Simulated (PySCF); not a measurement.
# N-Methylacetamide (C₃H₇NO): NMR shifts, electronic excitations and K edges in gas and solvents

Aim: compute the NMR shifts, electronic excitations and K edges of N-Methylacetamide (C₃H₇NO) (`CNC(C)=O`), and see what a dielectric continuum does where one was used.

The runs use PySCF 2.14.0, with density-fitted response routines of our own; the level of theory stands in each step. All values are computed, except where a source is named. Atoms are numbered from 0 throughout.

**What was measured.**

From Pretsch, Buehlmann, Badertscher, Structure Determination of Organic Compounds, 4th ed. (2009), for a solution: ¹³C shift of C0 against TMS 26.1 ppm; ¹H shift of H5, H6, H7 against TMS 2.79 ppm.

The runs below are set against these values where they give the same quantity.

## 1. Starting geometry

12 atoms, charge 0, multiplicity 1; geometry from: GFN2-xTB. The atoms were then displaced at random by about 0.01 Å, so the start is not that level's minimum.

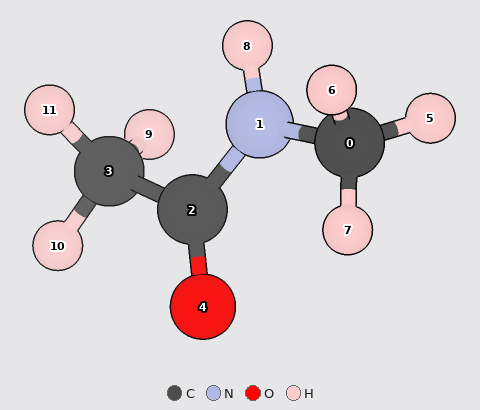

The starting geometry (carbon dark grey, nitrogen light blue, oxygen red, hydrogen pink), atoms numbered.

## 2. Relaxing the molecule at PBE0-D3(BJ)/def2-SVP

What the job is given:

```
{"job": {"xc": "PBE0", "basis": "def2-SVP", "d3": "d3bj", "grid": 1, "shake": 0.01, "kind": "geom"}, "charge": 0, "multiplicity": 1}
C      1.907780     0.031170    -0.037490
N      0.477530     0.257870    -0.299730
C     -0.509040    -0.366080     0.399420
C     -1.856160     0.009800    -0.040810
O     -0.255020    -1.148060     1.295250
H      2.383730    -0.349440    -0.923520
H      2.381790     0.991420     0.240930
H      1.980290    -0.646240     0.776600
H      0.227400     0.905080    -1.015480
H     -2.028930    -0.236410    -1.078840
H     -2.619020    -0.551230     0.562960
H     -2.050660     1.073860     0.111690
```

Command:

```bash
$ OMP_NUM_THREADS=1 python probes_run.py task.json out
```

One launch serves the whole session: the jobs run in the order shown.

The program printed:

```text
step   0  E = -248.06014991  max force = 0.041222
step   1  E = -248.06430714  max force = 0.012300
step   2  E = -248.06373440  max force = 0.010825
step   3  E = -248.06493966  max force = 0.003660
step   4  E = -248.06505362  max force = 0.001788
step   5  E = -248.06506357  max force = 0.003346
step   6  E = -248.06512385  max force = 0.001253
step   7  E = -248.06514039  max force = 0.000736
step   8  E = -248.06516913  max force = 0.000454
step   9  E = -248.06517458  max force = 0.000276
optimisation converged
```

Wall time 57 s (1 thread of Intel Xeon Platinum 8375C at 2.90GHz, shared host); peak memory 0.43 GiB.

The steps of the relaxation: (the energy doesn't fall at every step)

| step | energy from step 0 (eV) | largest force component (eV/Å) |
| --- | --- | --- |
| 0 | 0.0000 | 2.1197 |
| 1 | -0.1131 | 0.6325 |
| 2 | -0.0975 | 0.5566 |
| 3 | -0.1303 | 0.1882 |
| 4 | -0.1334 | 0.0919 |
| 5 | -0.1337 | 0.1721 |
| 6 | -0.1353 | 0.0644 |
| 7 | -0.1358 | 0.0378 |
| 8 | -0.1366 | 0.0233 |
| 9 | -0.1367 | 0.0142 |

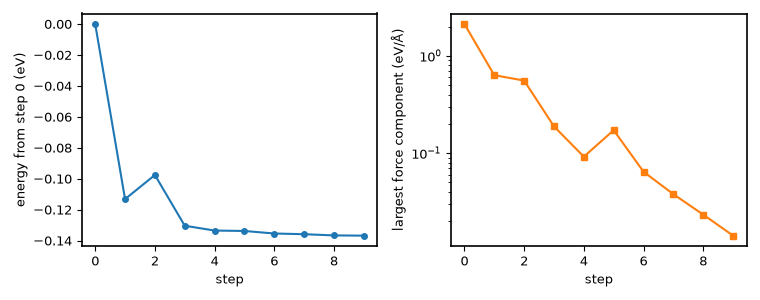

Energy and largest force along the relaxation.

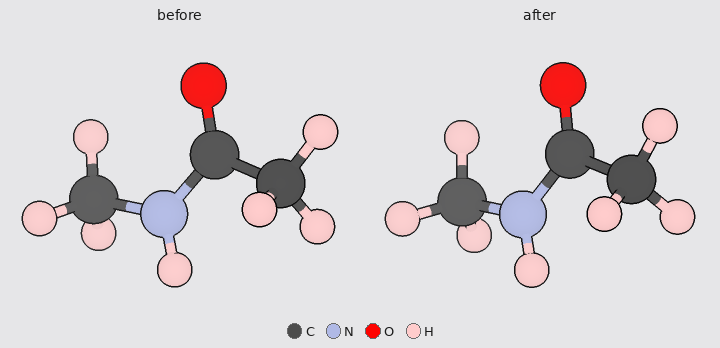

Before and after, at one scale.

Close pairs (by a distance rule), those that changed most:

| bond | before (Å) | after (Å) | change (Å) |
| --- | --- | --- | --- |
| C2–C3 | 1.466 | 1.514 | +0.048 |
| C0–H7 | 1.062 | 1.098 | +0.037 |
| C0–N1 | 1.472 | 1.437 | -0.035 |
| C0–H5 | 1.075 | 1.103 | +0.027 |
| C3–H10 | 1.123 | 1.096 | -0.027 |
| C3–H9 | 1.081 | 1.101 | +0.021 |
| N1–H8 | 0.997 | 1.011 | +0.014 |
| C3–H11 | 1.092 | 1.101 | +0.008 |

The next job starts from the end point, and lists it.

| at the end point | value |
| --- | --- |
| point group (found at 0.08 Å tolerance) | C1 |
| rotational constants (GHz, main isotopes) | 9.980, 3.896, 2.906 |
| dipole moment (D) | 3.72 |

## 3. Nuclear shieldings: PBE0/pcSseg-1 in chloroform

What the job is given:

```
{"job": {"kind": "nmr", "xc": "PBE0", "basis": "pcSseg-1", "solvent": "chloroform", "pop": true}, "charge": 0, "multiplicity": 1}
C      1.882106    -0.138245    -0.207733
N      0.501879     0.244066    -0.325670
C     -0.477498    -0.311108     0.444590
C     -1.871527     0.203194     0.154616
O     -0.252311    -1.158941     1.285034
H      2.267043    -0.587930    -1.138256
H      2.523720     0.717756     0.058441
H      1.942111    -0.886410     0.593751
H      0.243506     0.946492    -1.004679
H     -2.204033    -0.130964    -0.840803
H     -2.556444    -0.197245     0.910386
H     -1.908266     1.303245     0.171664
```

With the program's defaults for keys left out, this is: GIAO PBE0/pcSseg-1 NMR shielding, non-relativistic, IEF-PCM chloroform.

The program printed:

```text
coarse grid: 9752 points
cycle   1  E = -248.0608503224  dE =  6.159e-01  |g| = 7.980e-01  |ddm| = 2.890e+00
cycle   2  E = -247.7417071622  dE =  3.191e-01  |g| = 1.516e+00  |ddm| = 1.931e+00
cycle   3  E = -248.1782871255  dE = -4.366e-01  |g| = 1.602e-01  |ddm| = 1.435e+00
cycle   4  E = -248.1834161373  dE = -5.129e-03  |g| = 5.728e-02  |ddm| = 1.393e-01
cycle   5  E = -248.1840304804  dE = -6.143e-04  |g| = 1.703e-02  |ddm| = 3.858e-02
cycle   6  E = -248.1840931809  dE = -6.270e-05  |g| = 3.298e-03  |ddm| = 1.268e-02
cycle   7  E = -248.1840953395  dE = -2.159e-06  |g| = 7.134e-04  |ddm| = 2.342e-03
final grid: 93432 points
cycle   8  E = -248.2222586440  dE = -1.047e-05  |g| = 1.157e-02  |ddm| = 1.864e-02
cycle   9  E = -248.2222014540  dE =  5.719e-05  |g| = 2.101e-02  |ddm| = 2.164e-02
cycle  10  E = -248.2222846710  dE = -8.322e-05  |g| = 1.786e-03  |ddm| = 1.481e-02
cycle  11  E = -248.2222853562  dE = -6.852e-07  |g| = 1.026e-04  |ddm| = 1.221e-03
cycle  12  E = -248.2222853576  dE = -1.403e-09  |g| = 7.200e-05  |ddm| = 1.459e-04
cycle  13  E = -248.2222853586  dE = -1.014e-09  |g| = 1.491e-05  |ddm| = 5.509e-05
cycle  14  E = -248.2222853586  dE = -3.786e-11  |g| = 5.603e-06  |ddm| = 1.293e-05
converged SCF energy = -248.2222853586

GIAO shielding tensors (ppm)
atom      isotropic    diamagn.    paramagn.     s11        s22        s33       span
  0 C      159.757     244.456     -84.699    130.828    162.770    185.671     54.843
  1 N      142.058     329.117    -187.059     36.576    165.409    224.188    187.612
  2 C       13.394     247.112    -233.717    -71.306     14.744     96.745    168.051
  3 C      160.660     250.003     -89.343    133.839    154.572    193.569     59.730
  4 O      -56.208     403.220    -459.428   -359.470   -151.368    342.215    701.685
  5 H       28.882      28.151       0.731     23.542     26.985     36.119     12.577
  6 H       28.871      28.085       0.786     23.577     26.997     36.040     12.463
  7 H       27.287      29.479      -2.192     23.085     27.785     30.991      7.905
  8 H       26.530      35.070      -8.540     19.987     29.254     30.350     10.364
  9 H       29.102      28.846       0.256     25.657     27.922     33.726      8.069
 10 H       29.671      28.292       1.378     25.768     28.225     35.019      9.251
 11 H       29.291      29.288       0.003     25.512     28.622     33.737      8.225
```

Run time: 16 s. Hardware: 1 thread of Intel Xeon Platinum 8375C at 2.90GHz, shared host; peak memory 0.63 GiB.

Shifts follow as δ = σ(reference) − σ, with reference shieldings (ppm) from runs at the same level and on the same kind of geometry: ¹H TMS 31.25, ¹³C TMS 185.2, ¹⁵N NH3 267.8, ¹⁷O H2O 341.0. The references are single molecules in the same continuum, so shifts against H2O, NH3, PH3, H3PO4 or CFCl3 are not on the usual liquid scales and can be off by tens of ppm. Atoms listed in one row are averaged.

| atoms | environment | σ (ppm) | δ (ppm) | measured |
| --- | --- | --- | --- | --- |
| C2 | amide carbonyl carbon | 13.4 | 171.8 | – |
| C0 | methyl carbon bonded to N | 159.8 | 25.4 | 26.1 |
| C3 | methyl carbon α to a carbonyl | 160.7 | 24.5 | – |
| H8 | hydrogen on an amide-type nitrogen | 26.53 | 4.72 | – |
| H5, H6, H7 | hydrogen on a methyl carbon bonded to N | 28.35 | 2.90 | 2.79 |
| H9, H10, H11 | hydrogen on a methyl carbon α to a carbonyl | 29.35 | 1.89 | – |
| N1 | amide-type nitrogen | 142.1 | 125.7 | – |
| O4 | amide-type carbonyl oxygen | -56.2 | 397.2 | – |

Sources of the measured values: solution, not stated per compound (mostly CDCl3 or CCl4); Pretsch, Buehlmann, Badertscher, Structure Determination of Organic Compounds, 4th ed. (2009), against TMS.

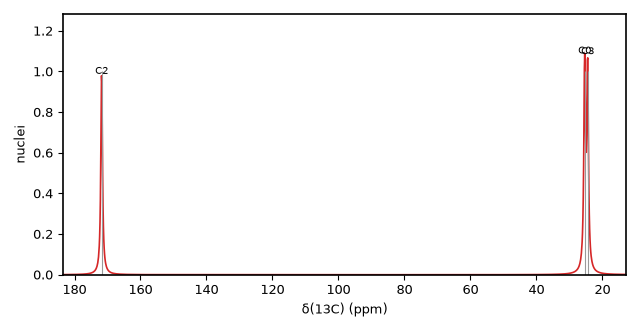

¹³C lines at the computed shifts, without couplings. Lines are broadened to a width of 0.59 ppm (Lorentzian).

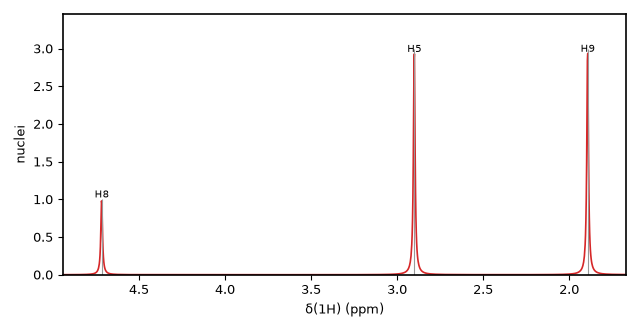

¹H lines at the computed shifts, without couplings. Lines are broadened to a width of 0.01 ppm (Lorentzian).

The run also stored atomic charges by several schemes (e):

| atoms | Mulliken | IAO | Hirshfeld | ESP fit |
| --- | --- | --- | --- | --- |
| C0 | -0.10 | -0.31 | -0.06 | -0.08 |
| N1 | -0.51 | -0.34 | -0.10 | -0.49 |
| C2 | 0.35 | 0.44 | 0.17 | 0.71 |
| C3 | -0.29 | -0.48 | -0.12 | -0.64 |
| O4 | -0.49 | -0.55 | -0.33 | -0.61 |

Hirshfeld charges:

| atom | value (e) |
| --- | --- |
| C0 | -0.06 |
| N1 | -0.10 |
| C2 | 0.17 |
| C3 | -0.12 |
| O4 | -0.33 |
| H5 | 0.05 |
| H6 | 0.05 |
| H7 | 0.04 |
| H8 | 0.15 |
| H9 | 0.06 |
| H10 | 0.05 |
| H11 | 0.06 |

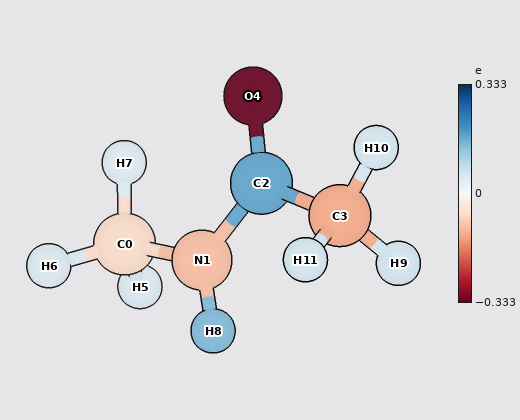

Hirshfeld charges, as colours on the atoms.

Mayer bond orders: C0–N1 0.94, N1–C2 1.18, C2–C3 0.99, C2–O4 1.87.

## 4. Nuclear shieldings: PBE0/pcSseg-1 in methanol

Settings changed since step 3:

```diff
@@ -1,2 +1,2 @@
-{"job": {"kind": "nmr", "xc": "PBE0", "basis": "pcSseg-1", "solvent": "chloroform", "pop": true}, "charge": 0, "multiplicity": 1}
+{"job": {"kind": "nmr", "xc": "PBE0", "basis": "pcSseg-1", "solvent": "methanol", "pop": false}, "charge": 0, "multiplicity": 1}
 C      1.882106    -0.138245    -0.207733
```

Level: GIAO PBE0/pcSseg-1 NMR shielding, non-relativistic, IEF-PCM methanol.

The program printed:

```text
coarse grid: 9752 points
cycle   1  E = -248.0684051486  dE =  6.084e-01  |g| = 7.909e-01  |ddm| = 2.890e+00
cycle   2  E = -247.7849803097  dE =  2.834e-01  |g| = 1.455e+00  |ddm| = 1.801e+00
cycle   3  E = -248.1822359764  dE = -3.973e-01  |g| = 1.541e-01  |ddm| = 1.322e+00
cycle   4  E = -248.1869812800  dE = -4.745e-03  |g| = 5.342e-02  |ddm| = 1.314e-01
cycle   5  E = -248.1875088171  dE = -5.275e-04  |g| = 1.638e-02  |ddm| = 3.595e-02
cycle   6  E = -248.1875672070  dE = -5.839e-05  |g| = 2.949e-03  |ddm| = 1.205e-02
cycle   7  E = -248.1875689187  dE = -1.712e-06  |g| = 6.689e-04  |ddm| = 2.066e-03
final grid: 93432 points
cycle   8  E = -248.2257178315  dE = -1.143e-05  |g| = 1.132e-02  |ddm| = 1.857e-02
cycle   9  E = -248.2256667738  dE =  5.106e-05  |g| = 2.012e-02  |ddm| = 2.073e-02
cycle  10  E = -248.2257428640  dE = -7.609e-05  |g| = 1.725e-03  |ddm| = 1.396e-02
cycle  11  E = -248.2257435016  dE = -6.375e-07  |g| = 9.878e-05  |ddm| = 1.166e-03
cycle  12  E = -248.2257435027  dE = -1.092e-09  |g| = 7.658e-05  |ddm| = 1.404e-04
cycle  13  E = -248.2257435038  dE = -1.152e-09  |g| = 1.465e-05  |ddm| = 5.697e-05
cycle  14  E = -248.2257435038  dE = -3.632e-11  |g| = 5.502e-06  |ddm| = 1.216e-05
converged SCF energy = -248.2257435038

GIAO shielding tensors (ppm)
atom      isotropic    diamagn.    paramagn.     s11        s22        s33       span
  0 C      159.829     244.569     -84.741    130.918    162.965    185.603     54.685
  1 N      139.899     329.148    -189.249     31.168    166.668    221.861    190.693
  2 C       12.188     247.248    -235.060    -69.520      8.947     97.138    166.658
  3 C      160.492     249.829     -89.336    133.665    154.006    193.806     60.141
  4 O      -43.019     403.864    -446.883   -335.778   -135.610    342.331    678.109
  5 H       28.818      28.081       0.737     23.508     26.876     36.072     12.564
  6 H       28.803      28.012       0.792     23.537     26.885     35.989     12.452
  7 H       27.423      29.654      -2.230     23.215     27.981     31.074      7.859
  8 H       26.210      34.832      -8.622     19.687     28.908     30.034     10.346
  9 H       28.992      28.697       0.295     25.516     27.789     33.672      8.156
 10 H       29.759      28.327       1.432     25.860     28.330     35.087      9.228
 11 H       29.147      29.111       0.036     25.338     28.451     33.652      8.315
```

Run time: 14 s. Hardware: 1 thread of Intel Xeon Platinum 8375C at 2.90GHz, shared host; peak memory 0.6 GiB.

In short: δ C2 173.3, C0 25.6, C3 25.0, N1 128.6, H8 5.03, H5 2.89 ppm (means over like atoms).

## 5. Shielding tensors: PBE0/pcSseg-1 in water

Settings changed since step 4:

```diff
@@ -1,2 +1,2 @@
-{"job": {"kind": "nmr", "xc": "PBE0", "basis": "pcSseg-1", "solvent": "methanol", "pop": false}, "charge": 0, "multiplicity": 1}
+{"job": {"kind": "nmr", "xc": "PBE0", "basis": "pcSseg-1", "solvent": "water", "pop": false}, "charge": 0, "multiplicity": 1}
 C      1.882106    -0.138245    -0.207733
```

Level: GIAO PBE0/pcSseg-1 NMR shielding, non-relativistic, IEF-PCM water.

The program printed:

```text
coarse grid: 9752 points
cycle   1  E = -248.0692110055  dE =  6.076e-01  |g| = 7.902e-01  |ddm| = 2.890e+00
cycle   2  E = -247.7892882606  dE =  2.799e-01  |g| = 1.449e+00  |ddm| = 1.788e+00
cycle   3  E = -248.1826795300  dE = -3.934e-01  |g| = 1.535e-01  |ddm| = 1.311e+00
cycle   4  E = -248.1873838004  dE = -4.704e-03  |g| = 5.304e-02  |ddm| = 1.306e-01
cycle   5  E = -248.1879032104  dE = -5.194e-04  |g| = 1.631e-02  |ddm| = 3.570e-02
cycle   6  E = -248.1879611442  dE = -5.793e-05  |g| = 2.913e-03  |ddm| = 1.198e-02
cycle   7  E = -248.1879628137  dE = -1.670e-06  |g| = 6.639e-04  |ddm| = 2.039e-03
final grid: 93432 points
cycle   8  E = -248.2261100556  dE = -1.153e-05  |g| = 1.129e-02  |ddm| = 1.857e-02
cycle   9  E = -248.2260596335  dE =  5.042e-05  |g| = 2.003e-02  |ddm| = 2.063e-02
cycle  10  E = -248.2261349793  dE = -7.535e-05  |g| = 1.719e-03  |ddm| = 1.387e-02
cycle  11  E = -248.2261356121  dE = -6.327e-07  |g| = 9.860e-05  |ddm| = 1.160e-03
cycle  12  E = -248.2261356131  dE = -1.072e-09  |g| = 7.709e-05  |ddm| = 1.402e-04
cycle  13  E = -248.2261356143  dE = -1.166e-09  |g| = 1.466e-05  |ddm| = 5.722e-05
cycle  14  E = -248.2261356144  dE = -3.888e-11  |g| = 5.488e-06  |ddm| = 1.212e-05
converged SCF energy = -248.2261356144

GIAO shielding tensors (ppm)
atom      isotropic    diamagn.    paramagn.     s11        s22        s33       span
  0 C      159.837     244.582     -84.746    130.928    162.988    185.594     54.666
  1 N      139.649     329.150    -189.501     30.549    166.815    221.582    191.032
  2 C       12.055     247.264    -235.210    -69.314      8.295     97.182    166.496
  3 C      160.472     249.807     -89.335    133.643    153.942    193.832     60.190
  4 O      -41.537     403.936    -445.473   -333.110   -133.838    342.337    675.447
  5 H       28.811      28.073       0.738     23.503     26.863     36.066     12.563
  6 H       28.795      28.003       0.792     23.532     26.871     35.983     12.451
  7 H       27.440      29.675      -2.235     23.231     28.005     31.085      7.854
  8 H       26.172      34.804      -8.631     19.652     28.866     29.998     10.346
  9 H       28.979      28.680       0.300     25.500     27.773     33.665      8.166
 10 H       29.770      28.332       1.438     25.872     28.343     35.096      9.224
 11 H       29.130      29.089       0.040     25.317     28.430     33.642      8.325
```

Run time: 14 s. Hardware: 1 thread of Intel Xeon Platinum 8375C at 2.90GHz, shared host; peak memory 0.6 GiB.

In short: δ C2 173.4, C0 25.7, C3 25.0, N1 128.9, H8 5.07, H5 2.89 ppm (means over like atoms).

## 6. NMR shieldings: WP04/pcSseg-1 in chloroform

Settings changed since step 5:

```diff
@@ -1,2 +1,2 @@
-{"job": {"kind": "nmr", "xc": "PBE0", "basis": "pcSseg-1", "solvent": "water", "pop": false}, "charge": 0, "multiplicity": 1}
+{"job": {"kind": "nmr", "xc": "WP04", "basis": "pcSseg-1", "solvent": "chloroform", "pop": false}, "charge": 0, "multiplicity": 1}
 C      1.882106    -0.138245    -0.207733
```

Level: GIAO WP04/pcSseg-1 NMR shielding, non-relativistic, IEF-PCM chloroform.

The program printed:

```text
coarse grid: 9752 points
cycle   1  E = -253.9448792570  dE =  5.843e-01  |g| = 1.124e+00  |ddm| = 2.968e+00
cycle   2  E = -253.1761148454  dE =  7.688e-01  |g| = 2.192e+00  |ddm| = 2.845e+00
cycle   3  E = -254.1411921010  dE = -9.651e-01  |g| = 4.053e-01  |ddm| = 2.402e+00
cycle   4  E = -254.1740366188  dE = -3.284e-02  |g| = 1.354e-01  |ddm| = 3.382e-01
cycle   5  E = -254.1770934358  dE = -3.057e-03  |g| = 5.561e-02  |ddm| = 9.578e-02
cycle   6  E = -254.1777775903  dE = -6.842e-04  |g| = 7.630e-03  |ddm| = 4.081e-02
cycle   7  E = -254.1777894706  dE = -1.188e-05  |g| = 1.959e-03  |ddm| = 5.661e-03
cycle   8  E = -254.1777902998  dE = -8.292e-07  |g| = 5.013e-04  |ddm| = 1.805e-03
final grid: 93432 points
cycle   9  E = -254.2346098773  dE = -3.394e-05  |g| = 9.440e-03  |ddm| = 2.276e-02
cycle  10  E = -254.2345614163  dE =  4.846e-05  |g| = 1.835e-02  |ddm| = 1.740e-02
cycle  11  E = -254.2346275962  dE = -6.618e-05  |g| = 2.853e-03  |ddm| = 1.286e-02
cycle  12  E = -254.2346292317  dE = -1.636e-06  |g| = 1.555e-04  |ddm| = 1.925e-03
cycle  13  E = -254.2346292357  dE = -3.978e-09  |g| = 9.151e-05  |ddm| = 2.157e-04
cycle  14  E = -254.2346292376  dE = -1.853e-09  |g| = 1.493e-05  |ddm| = 7.347e-05
cycle  15  E = -254.2346292376  dE = -4.559e-11  |g| = 2.827e-06  |ddm| = 1.137e-05
converged SCF energy = -254.2346292376

GIAO shielding tensors (ppm)
atom      isotropic    diamagn.    paramagn.     s11        s22        s33       span
  0 C      144.962     244.923     -99.962    117.055    146.994    170.837     53.783
  1 N      124.874     330.723    -205.848     17.128    151.472    206.023    188.896
  2 C       -0.494     249.535    -250.028    -86.659      2.309     82.869    169.529
  3 C      147.208     250.285    -103.077    122.508    140.662    178.454     55.946
  4 O      -58.949     405.768    -464.716   -348.163   -160.065    331.382    679.545
  5 H       29.190      28.460       0.730     24.390     27.395     35.784     11.393
  6 H       29.185      28.370       0.815     24.421     27.412     35.721     11.301
  7 H       27.678      30.079      -2.401     23.620     28.226     31.188      7.569
  8 H       26.693      35.566      -8.873     20.716     29.317     30.046      9.329
  9 H       29.448      29.415       0.033     26.301     28.377     33.665      7.363
 10 H       29.907      28.341       1.565     26.317     28.706     34.696      8.379
 11 H       29.612      29.894      -0.282     26.147     29.036     33.652      7.505
```

Wall time 14 s (1 thread of Intel Xeon Platinum 8375C at 2.90GHz, shared host); peak memory 0.64 GiB.

Key values: δ C2 173.6, C0 28.2, C3 25.9, N1 124.8, H8 4.86, H5 2.86 ppm (means over like atoms).

## 7. NMR shieldings: wB97X-D/pcSseg-1 in chloroform

Settings changed since step 6:

```diff
@@ -1,2 +1,2 @@
-{"job": {"kind": "nmr", "xc": "WP04", "basis": "pcSseg-1", "solvent": "chloroform", "pop": false}, "charge": 0, "multiplicity": 1}
+{"job": {"kind": "nmr", "xc": "wB97X-D", "basis": "pcSseg-1", "solvent": "chloroform", "pop": false}, "charge": 0, "multiplicity": 1}
 C      1.882106    -0.138245    -0.207733
```

Level: GIAO wB97X-D/pcSseg-1 NMR shielding, non-relativistic, IEF-PCM chloroform.

The program printed:

```text
coarse grid: 9752 points
cycle   1  E = -248.2505592190  dE =  7.421e-01  |g| = 8.427e-01  |ddm| = 2.857e+00
cycle   2  E = -248.1247860208  dE =  1.258e-01  |g| = 1.228e+00  |ddm| = 1.466e+00
cycle   3  E = -248.3867981785  dE = -2.620e-01  |g| = 7.334e-02  |ddm| = 8.907e-01
cycle   4  E = -248.3876819816  dE = -8.838e-04  |g| = 4.189e-02  |ddm| = 6.596e-02
cycle   5  E = -248.3880196968  dE = -3.377e-04  |g| = 7.328e-03  |ddm| = 2.715e-02
cycle   6  E = -248.3880336496  dE = -1.395e-05  |g| = 2.762e-03  |ddm| = 8.468e-03
cycle   7  E = -248.3880360281  dE = -2.379e-06  |g| = 6.575e-04  |ddm| = 3.866e-03
final grid: 93432 points
cycle   8  E = -248.4282572034  dE = -1.277e-04  |g| = 4.862e-03  |ddm| = 3.069e-02
cycle   9  E = -248.4282590247  dE = -1.821e-06  |g| = 5.014e-03  |ddm| = 7.319e-03
cycle  10  E = -248.4282637426  dE = -4.718e-06  |g| = 8.503e-04  |ddm| = 3.193e-03
cycle  11  E = -248.4282638792  dE = -1.366e-07  |g| = 4.980e-04  |ddm| = 9.341e-04
cycle  12  E = -248.4282639292  dE = -5.005e-08  |g| = 9.475e-05  |ddm| = 5.711e-04
cycle  13  E = -248.4282639319  dE = -2.666e-09  |g| = 3.612e-05  |ddm| = 1.139e-04
cycle  14  E = -248.4282639325  dE = -6.183e-10  |g| = 7.923e-06  |ddm| = 7.743e-05
converged SCF energy = -248.4282639325

GIAO shielding tensors (ppm)
atom      isotropic    diamagn.    paramagn.     s11        s22        s33       span
  0 C      159.470     244.096     -84.626    131.573    161.888    184.948     53.374
  1 N      143.492     329.668    -186.176     36.841    165.529    228.107    191.266
  2 C       11.200     247.207    -236.007    -73.584     10.244     96.940    170.524
  3 C      159.854     249.857     -90.004    132.912    153.879    192.769     59.856
  4 O      -53.588     404.037    -457.625   -354.826   -149.367    343.429    698.255
  5 H       29.008      28.272       0.736     23.728     27.111     36.185     12.457
  6 H       28.997      28.202       0.795     23.760     27.120     36.111     12.351
  7 H       27.417      29.605      -2.187     23.184     27.949     31.120      7.936
  8 H       26.695      35.152      -8.457     20.236     29.389     30.459     10.223
  9 H       29.217      28.968       0.249     25.817     28.031     33.802      7.986
 10 H       29.743      28.344       1.399     25.806     28.323     35.101      9.295
 11 H       29.407      29.421      -0.014     25.672     28.744     33.805      8.133
```

It took 17 s on 1 thread of Intel Xeon Platinum 8375C at 2.90GHz, shared host; peak memory 0.65 GiB.

In short: δ C2 174.1, C0 25.8, C3 25.4, N1 122.7, H8 4.67, H5 2.89 ppm (means over like atoms).

[end of part 1 of 2]
